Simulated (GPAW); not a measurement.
# Mo on a W site in BW: the Mo L₃ absorption edge, part 3 of 3

What would an atomic-resolution core-loss or X-ray measurement see at and around this defect? System: Mo on a W site in BW.

GPAW 26.7.0; X-ray absorption from dipole matrix elements to empty bands, plane-wave PAW LDA.

So far. Step 5 (Spectrum with XCH, Mo atom 1): Main maxima below 27 eV (height): 1.2 eV (3.44), 4.6 eV (1.48) and 22.6 eV (0.58). At an L edge the dipole rule selects empty d (and weakly s) states on the absorber, and the strong line at the onset measures the empty part of its d band.

**7. Spectrum with XCH, B atom 26**

The holes are 7.0 Å apart. The excited electron is kept in the cell, where it fills the lowest empty states and screens the hole. After the field has converged, empty bands are computed with the density fixed and the dipole matrix elements are summed.

The absorber has 2 B at 1.86 Å (bent, 112°; 2.3 Å from the defect atom).

Contents of xas.py:

```python
import numpy as np
from ase import Atoms
from ase.parallel import parprint, paropen
from gpaw import GPAW, PW, FermiDirac, Mixer, MixerDif, setup_paths
from gpaw.test import gen
setup_paths.insert(0, '.')
gen('B', name='fch1s', xcname='LDA', corehole=(1, 0, 1), write_xml=True)
from gpaw.mpi import world
world.barrier()

atoms = Atoms('MoW13B14',
    cell=[[-6.32362424, 0, 3.0951265],
     [-4.74271818, 4.24111568, -3.0951265],
     [-4.74271818, -4.24111568, -3.0951265]],
    scaled_positions=[[0.9642857, 0.2131297, 0.501156],
     [0.2496114, 0.3551176, 0.6449013],
     [0.5362498, 0.4975054, 0.7872849],
     [0.1069116, 0.7838168, 0.0735344],
     [0.8216598, 0.6407514, 0.9304689],
     [0.3923216, 0.9270008, 0.2167803],
     [0.67896, 0.0693845, 0.3591682],
     [0.1786217, 0.3589353, 0.0696193],
     [0.4642857, 0.5018492, 0.2124365],
     [0.7499497, 0.6446664, 0.3553504],
     [0.3219552, 0.9300673, 0.6410087],
     [0.035586, 0.7872989, 0.4979505],
     [0.6066162, 0.073277, 0.7842184],
     [0.8929854, 0.2163352, 0.9269868],
     [0.9642857, 0.9181025, 0.7961832],
     [0.2500299, 0.0612459, 0.9386394],
     [0.535714, 0.2041315, 0.0817232],
     [0.1069847, 0.4897891, 0.3675423],
     [0.8215867, 0.3467434, 0.2244966],
     [0.3928574, 0.6325625, 0.5101542],
     [0.6785415, 0.7756463, 0.6530398],
     [0.1784335, 0.6532131, 0.7755236],
     [0.4642857, 0.7960246, 0.9182612],
     [0.7501379, 0.9387621, 0.0610727],
     [0.3215967, 0.2245057, 0.3466306],
     [0.035733, 0.0818879, 0.2037087],
     [0.6069748, 0.3676551, 0.48978],
     [0.8928384, 0.510577, 0.6323979]],
    pbc=True)
atoms.calc = calc = GPAW(legacy_gpaw=True, mode=PW(400), xc='LDA', setups={25: 'fch1s'},
    kpts={'size': (4, 4, 4), 'gamma': True}, occupations=FermiDirac(0.1),
    charge=-1, mixer=Mixer(0.1, 5, 50), maxiter=150,
    convergence={'density': 0.0001}, txt='scf.txt')
energy = atoms.get_potential_energy() + calc.get_reference_energy()
ef = calc.get_fermi_level()
out = dict(energy=energy, fermi=ef, forces=atoms.get_forces().tolist())
parprint(f'all-electron energy {energy:.4f} eV, Fermi level {ef:.4f} eV')
ev = np.array([[calc.get_eigenvalues(k, s) for k in range(len(calc.get_ibz_k_points()))] for s in range(calc.get_number_of_spins())])
out['homo'], out['lumo'], out['counts'] = ev[ev < ef].max(), ev[ev > ef].min(), sorted(set((ev < ef).sum((0, 2)).tolist()))
out['filled'] = (ev[:, 0] < ef).sum(1).tolist()

from ase.units import Ha
from gpaw.xas import dipole_matrix_elements
nb = int(calc.get_number_of_electrons() / 2) + 207
top, nb = nb, nb + 8 + nb // 12
nscf = calc.fixed_density(kpts={'size': (5, 5, 5), 'gamma': True}, nbands=nb,
    convergence={'bands': top, 'eigenstates': 1e-5}, maxiter=60, txt='nscf.txt')
cell = atoms.cell.array
ops = [cell.T @ U.T @ np.linalg.inv(cell.T) for U in nscf.wfs.kd.symmetry.op_scc]
E = np.arange(-6, 28, 0.1)
fwhm = np.interp(E, [4, 25], [0.9, 3.5])
Y, X, zero, highest = 0, 0, 1e9, 1e9
for spin in range(nscf.get_number_of_spins()):
    wfs = nscf.wfs
    A = dipole_matrix_elements(wfs.setups[25])
    eps = np.zeros((wfs.kd.nibzkpts, nb))
    d = np.zeros((3, A.shape[1], wfs.kd.nibzkpts, nb), complex)
    for kpt in wfs.kpt_u:
        if kpt.s == spin and 25 in kpt.P_ani:
            eps[kpt.k] = kpt.eps_n * Ha
            d[:, :, kpt.k] = (kpt.weight * wfs.nspins / 2) ** 0.5 * np.inner(A, kpt.P_ani[25])
    world.sum(eps)
    world.sum(d)
    T = np.einsum('amkn,bmkn->abkn', d, d.conj()).real
    T = sum(np.einsum('ai,ijkn,bj->abkn', R, T, R) for R in ops) / len(ops)
    empty = eps > ef
    zero, highest = min(zero, eps[empty].min()), min(highest, eps[:, top - 1].min())
    lines = [(eps, T, empty)] if spin == 0 else lines + [(eps, T, empty)]
for eps, T, empty in lines:
    f = np.einsum('aakn->akn', T).reshape(3, -1)
    x = eps.ravel() - zero
    w = np.interp(x, E, fwhm) / 2.35482
    g = np.exp(-0.5 * ((E[:, None] - x) / w) ** 2) / (w * (2 * np.pi) ** 0.5)
    Y = Y + (f * empty.ravel()) @ g.T
    X = X + (f * ~empty.ravel()) @ g.T
out.update(E=E.round(2).tolist(), xas=Y.tolist(), xes=X.tolist(), zero=zero, valid=highest - zero, nk=len(eps), nb=nb)
for i in range(0, len(E), 10):
    parprint(f'{E[i]:7.2f}', *(f'{v:10.3e}' for v in Y[:, i]))
import json
with paropen('out.json', 'w') as f:
    json.dump(out, f)
```

Started as:

```bash
OMP_NUM_THREADS=1 mpirun -n 4 gpaw python xas.py
```

Numbers of over 12 decimals in the logs are rounded to 6 here.

The log of the run:

```text
Input parameters:
  charge: -1
  convergence: {density: 0.0001}
  kpts: {gamma: True,
         size: (4, 4, 4)}
  maxiter: 150
  mixer: {backend: pulay,
          beta: 0.1,
          method: separate,
          nmaxold: 5,
          weight: 50}
  mode: {ecut: 400.0,
         name: pw}
  occupations: {fixmagmom: False,
                name: fermi-dirac,
                width: 0.1}
  setups: {25: fch1s}

Initialize ...

[...]
*p    :     0.346334
*d    :     0.000000
--------------------------------

Diagonalizing with gridspacing h=0.050

state   all-electron     PAW
-------------------------------
2s:      -0.864526    -0.865247
2p:      -0.653666    -0.654690
*d:                   -0.075592
*f:                   -0.015154
-------------------------------
all-electron energy -5820108.6550 eV, Fermi level 15.0045 eV
[...]
26.00  2.820e-04  2.403e-04  2.339e-04
  27.00  2.948e-04  2.277e-04  2.248e-04
[key lines of the parts left out:]
Converged after 17 iterations.
Dipole moment: (1.266071, -0.090427, -0.333467) |e|*Ang
Free energy:   -307.913431
Fermi level: 15.00447
```

Run time: 28 min. Hardware: 4 MPI ranks of Arm Neoverse V2, shared host; peak memory 1.5 GiB.

The B K spectrum, B atom 26, excited-electron core hole (neutral cell) (energy from the lowest empty level; intensity scaled to a mean of 1 over the first 20 eV):

```
E (eV)  isotropic  ε ∥ x  ε ∥ y  ε ∥ z
  -2.0       0.00   0.00   0.00   0.00
  -0.5       0.07   0.08   0.05   0.08
   1.0       0.90   1.01   0.81   0.87
   2.5       1.24   0.87   1.50   1.35
   4.0       2.14   2.59   2.80   1.02
   5.5       1.64   2.03   1.46   1.43
   7.0       1.45   1.26   1.36   1.74
   8.5       1.33   0.61   1.39   1.99
  10.0       0.99   0.50   0.96   1.51
  11.5       0.76   0.83   0.57   0.89
  13.0       0.68   0.84   0.52   0.68
  14.5       0.63   0.78   0.47   0.62
  16.0       0.60   0.75   0.44   0.60
  17.5       0.46   0.45   0.49   0.46
  19.0       0.39   0.30   0.55   0.31
  20.5       0.45   0.40   0.58   0.38
  22.0       0.50   0.45   0.60   0.45
  23.5       0.49   0.46   0.58   0.44
  25.0       0.48   0.50   0.50   0.44
  26.5       0.48   0.55   0.44   0.44
```

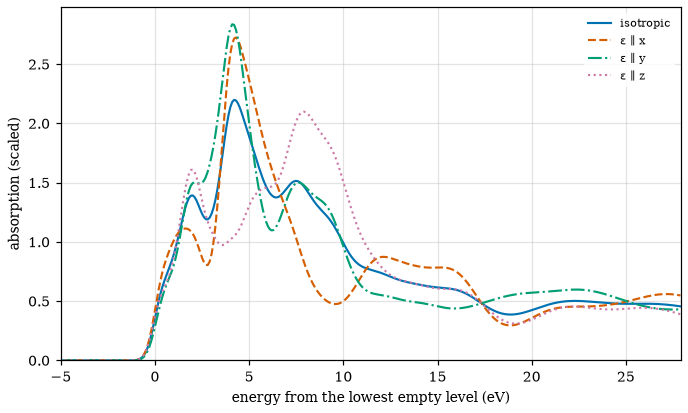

The B K edge, B atom 26, excited-electron core hole (neutral cell): main maxima at 2.0, 4.2 and 7.5 eV.

Main maxima below 24 eV (height): 2.0 eV (1.39), 4.2 eV (2.20), 7.5 eV (1.52) and 22.3 eV (0.50). A K edge sees empty p states on the absorber.

The total-energy difference is 191.88 eV. One term is added: -5.56 eV, since the hole is spin-paired here and a spin-polarised one costs that much less in the free atom (computed apart). The photon energy is then 186.32 eV. The functional leaves an error in such absolute values: in the free atom LDA prices this hole 2.2 eV below PBE (computed apart), and PBE is itself good to a few eV.

**8. Spectrum with XCH, B atom 20**

The holes are 7.0 Å apart. The excited electron is kept in the cell, where it fills the lowest empty states and screens the hole. After the field has converged, empty bands are computed with the density fixed and the dipole matrix elements are summed.

The absorber has 2 B at 1.86 Å (bent, 112°; 3.9 Å from the defect atom).

xas.py, as its differences from that of step 7:

```diff
@@ -43,3 +43,3 @@
     pbc=True)
-atoms.calc = calc = GPAW(legacy_gpaw=True, mode=PW(400), xc='LDA', setups={25: 'fch1s'},
+atoms.calc = calc = GPAW(legacy_gpaw=True, mode=PW(400), xc='LDA', setups={19: 'fch1s'},
     kpts={'size': (4, 4, 4), 'gamma': True}, occupations=FermiDirac(0.1),
@@ -68,3 +68,3 @@
     wfs = nscf.wfs
-    A = dipole_matrix_elements(wfs.setups[25])
+    A = dipole_matrix_elements(wfs.setups[19])
     eps = np.zeros((wfs.kd.nibzkpts, nb))
@@ -72,5 +72,5 @@
     for kpt in wfs.kpt_u:
-        if kpt.s == spin and 25 in kpt.P_ani:
+        if kpt.s == spin and 19 in kpt.P_ani:
             eps[kpt.k] = kpt.eps_n * Ha
-            d[:, :, kpt.k] = (kpt.weight * wfs.nspins / 2) ** 0.5 * np.inner(A, kpt.P_ani[25])
+            d[:, :, kpt.k] = (kpt.weight * wfs.nspins / 2) ** 0.5 * np.inner(A, kpt.P_ani[19])
     world.sum(eps)
```

The log of the run:

```text
Input parameters:
  charge: -1
  convergence: {density: 0.0001}
  kpts: {gamma: True,
         size: (4, 4, 4)}
  maxiter: 150
  mixer: {backend: pulay,
          beta: 0.1,
          method: separate,
          nmaxold: 5,
          weight: 50}
  mode: {ecut: 400.0,
         name: pw}
  occupations: {fixmagmom: False,
                name: fermi-dirac,
                width: 0.1}
  setups: {19: fch1s}

Initialize ...

[...]
*p    :     0.346334
*d    :     0.000000
--------------------------------

Diagonalizing with gridspacing h=0.050

state   all-electron     PAW
-------------------------------
2s:      -0.864526    -0.865247
2p:      -0.653666    -0.654690
*d:                   -0.075592
*f:                   -0.015154
-------------------------------
all-electron energy -5820108.6261 eV, Fermi level 15.0049 eV
[...]
26.00  2.726e-04  2.333e-04  2.255e-04
  27.00  2.845e-04  2.224e-04  2.183e-04
[key lines of the parts left out:]
Converged after 18 iterations.
Dipole moment: (-0.420649, 0.111531, 0.005912) |e|*Ang
Free energy:   -307.884518
Fermi level: 15.00488
```

It took 28 min on 4 MPI ranks; peak memory 1.5 GiB.

The B K spectrum, B atom 20, excited-electron core hole (neutral cell) (energy from the lowest empty level; intensity scaled to a mean of 1 over the first 20 eV):

| E (eV) | isotropic | ε ∥ x | ε ∥ y | ε ∥ z |
| --- | --- | --- | --- | --- |
| -2.0 | 0.00 | 0.00 | 0.00 | 0.00 |
| -0.5 | 0.07 | 0.08 | 0.05 | 0.07 |
| 1.0 | 0.86 | 1.00 | 0.78 | 0.81 |
| 2.5 | 1.26 | 0.85 | 1.58 | 1.36 |
| 4.0 | 2.12 | 2.53 | 2.80 | 1.04 |
| 5.5 | 1.61 | 1.98 | 1.43 | 1.41 |
| 7.0 | 1.49 | 1.37 | 1.36 | 1.74 |
| 8.5 | 1.37 | 0.65 | 1.39 | 2.07 |
| 10.0 | 1.00 | 0.53 | 0.94 | 1.53 |
| 11.5 | 0.76 | 0.85 | 0.56 | 0.88 |
| 13.0 | 0.66 | 0.82 | 0.49 | 0.67 |
| 14.5 | 0.61 | 0.75 | 0.47 | 0.61 |
| 16.0 | 0.59 | 0.74 | 0.44 | 0.60 |
| 17.5 | 0.47 | 0.45 | 0.50 | 0.47 |
| 19.0 | 0.39 | 0.30 | 0.56 | 0.32 |
| 20.5 | 0.45 | 0.39 | 0.58 | 0.38 |
| 22.0 | 0.49 | 0.45 | 0.59 | 0.44 |
| 23.5 | 0.48 | 0.45 | 0.57 | 0.41 |
| 25.0 | 0.46 | 0.48 | 0.49 | 0.42 |
| 26.5 | 0.46 | 0.53 | 0.43 | 0.42 |

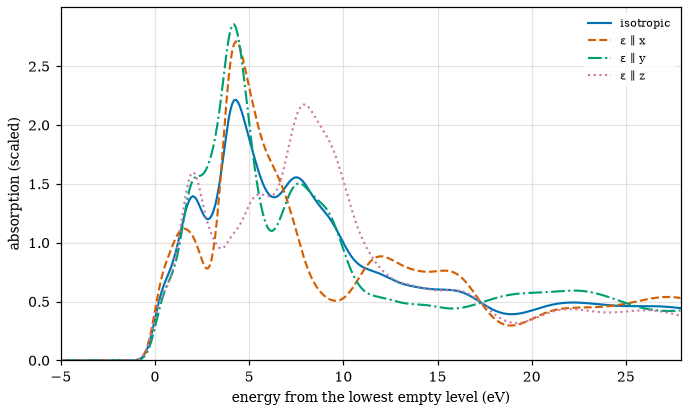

The B K edge, B atom 20, excited-electron core hole (neutral cell): main maxima at 2.0, 4.3 and 7.5 eV.

Main maxima below 24 eV (height): 2.0 eV (1.40), 4.3 eV (2.22), 7.5 eV (1.56) and 22.2 eV (0.49). 

The total-energy difference is 191.91 eV. With the free-atom term of -5.56 eV for this edge, the photon energy is 186.35 eV.

**9. The sites side by side**

```csv
atom,surroundings,onset shift (eV),energy of the highest intensity below 24 eV
26,"2 B at 1.86 Å (bent, 112°; 2.3 Å from the defect atom)",+0.00,4.2
20,"2 B at 1.86 Å (bent, 112°; 3.9 Å from the defect atom)",+0.03,4.3
```

On one energy scale, from the first site's zero:

```
E (eV)  atom 26  atom 20
  -2.0     0.00     0.00
  -1.0     0.00     0.00
   0.0     0.36     0.33
   1.0     0.90     0.85
   2.0     1.39     1.39
   3.0     1.24     1.22
   4.0     2.14     2.10
   5.0     1.89     1.90
   6.0     1.44     1.43
   7.0     1.45     1.48
   8.0     1.45     1.50
   9.0     1.24     1.27
  10.0     0.99     1.01
  11.0     0.79     0.80
  12.0     0.74     0.73
  13.0     0.68     0.66
  14.0     0.64     0.62
  15.0     0.62     0.60
  16.0     0.60     0.59
  17.0     0.52     0.53
  18.0     0.42     0.43
  19.0     0.39     0.39
  20.0     0.42     0.42
  21.0     0.48     0.47
  22.0     0.50     0.49
  23.0     0.50     0.49
  24.0     0.48     0.47
  25.0     0.48     0.46
  26.0     0.48     0.46
  27.0     0.47     0.46
```

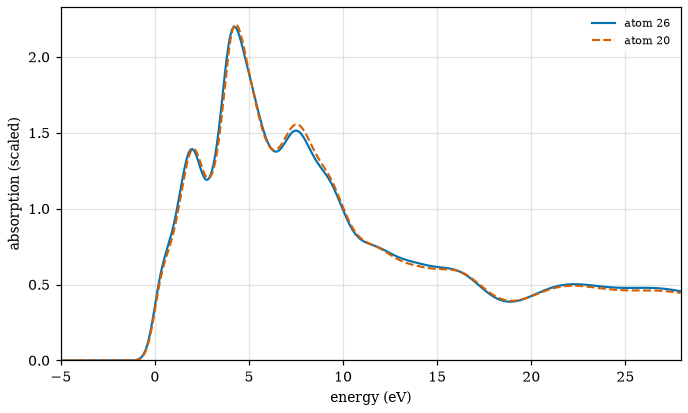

The sites' spectra.

**10. Outcome**

| Property | Result |
| --- | --- |
| absorber and edge | Mo L₃, atom 1 of the ground-state input (counted from 1) |
| surroundings | 4 B at 2.32 Å, 2 B at 2.35 Å and 1 B at 2.50 Å (7-fold; the defect atom itself) |
| highest intensity below 24 eV | 1.2 eV above the zero, height 3.44 |

What this shows: The Mo L₃ edge of atom 1, with 4 B at 2.32 Å, 2 B at 2.35 Å and 1 B at 2.50 Å (7-fold; the defect atom itself), has its highest intensity of the first 24 eV at 1.2 eV above the zero, 3.4 times the mean level of the first 20 eV (Gaussian full width 1.78 eV up to 4 eV, rising linearly to 3.5 eV at 25 eV). The B K spectra of the 2 sites differ in shape by up to 2 % r.m.s. after the best shift, and their zeros spread over 0.03 eV. At the Mo L₃ edge of atom 1 polarisation matters most near 4.6 eV, where the curves differ by 0.4 on this scale. Only the L₃ part is meant: spin–orbit coupling of the core level isn't computed and the L₂ copy isn't added. The script folds with a Gaussian, whereas the core hole's own line is a Lorentzian, so the onset is too steep and the first peak too high. In so small a cell the defects form an ordered array, and no site is far from one.

[Banner, clock and machine lines of the logs are left out without a mark of their own.]

[Logs are printed without paths, hosts, clocks, repeated set-up lines and the standing remarks that a program may print on its own settings, such as how far it seeks lower states.]

[Hosts, paths, dates, database ids (printed as entryN), source tags and the programs' standing remarks are cut or masked in the printed files.]

[Lists of maxima count a maximum above −3 eV only where it reaches 4 % of the highest in the window and stands out from its surroundings by 2 % of it (1.5 % where it reaches 55 %); shoulders and weaker maxima are passed over, and of the rest the first, up to two pre-edge ones and the few strongest are named.]
